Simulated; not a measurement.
# The crystal structure of TlBr

TlBr, cubic, space group Fm3̄m (No. 225), with a = 6.424 Å. This is the relaxed structure, by LDA.

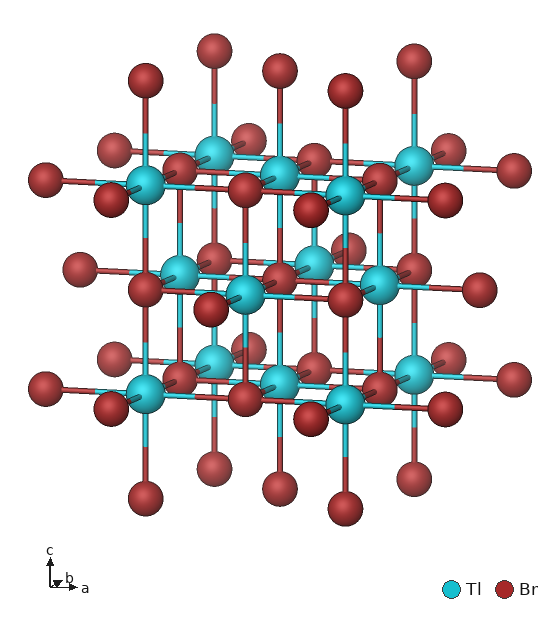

Atoms beyond the cell are drawn where they complete the neighbours of those inside.

## Read from the plot

1. By how many Br atoms is Tl surrounded, and in which shape?
2. And seen from Br: to which atoms is it bound?
3. Which formula do these two numbers give?

## Answers

1. Six Br, at the corners of a regular octahedron, 3.21 Å away.
2. To six Tl.
3. Each Tl has 6 bonds to Br and each Br has 6 to Tl, so there is 6/6 = 1 Br for each Tl: TlBr.

TlBr normally takes another structure (Pm3̄m).

The run (cell relaxation, LDA, TlBr, 2 atoms, k-mesh 8×8×8, cutoff 420 eV) took 0.52 s on 4 threads of AMD EPYC 9R45 (Zen 5), shared host.
